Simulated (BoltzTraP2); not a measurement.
# MgTe: S against the chemical potential

MgTe in the hexagonal space group P6₃mc, a = 4.540 Å and c = 7.388 Å. Bands from the unnamed code with PBE and spin–orbit coupling, interpolated and summed by BoltzTraP2 with a constant relaxation time.

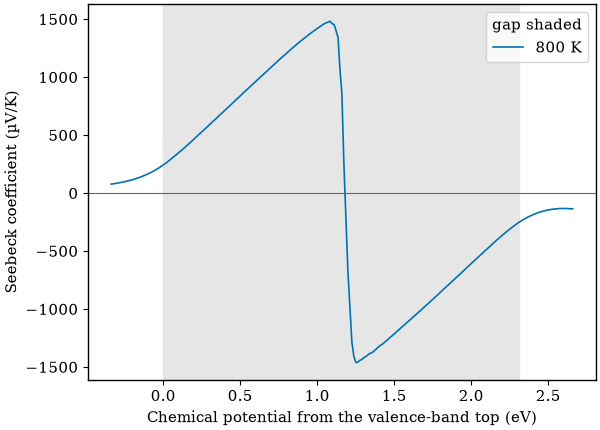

At 800 K S reaches 1482 µV/K on the hole side of the gap and −1462 µV/K on the electron side. It passes through zero at 1.18 eV, where the parts of holes and electrons cancel, close to the middle of the gap. The rule of Goldsmid and Sharp, E_g ≈ 2e|S|T at the largest |S|, gives 2.37 eV; the gap of these bands is 2.31 eV. PBE tends to make gaps too small, and the peaks with them.

Unless a measurement is named, the values are calculated.

Measured cost of this study's runs, whether or not they are used above (PBE+D3(BJ), spin-orbit, MgTe, 4 atoms), all on 2 threads of Intel Xeon 6975P-C (Granite Rapids), shared host:

| program | run | k-mesh | cutoff | dense mesh | wall time |
| --- | --- | --- | --- | --- | --- |
| unnamed code | SCF | 6×6×4 | 420 eV | – | 13 s |
| unnamed code | SCF, dense-mesh levels and bands, from a saved state | 6×6×4 | 420 eV | 18×18×8 | 1.9 min |
| BoltzTraP2 | BoltzTraP2 interpolation and integration | – | – | 18×18×8 | 3.3 s |
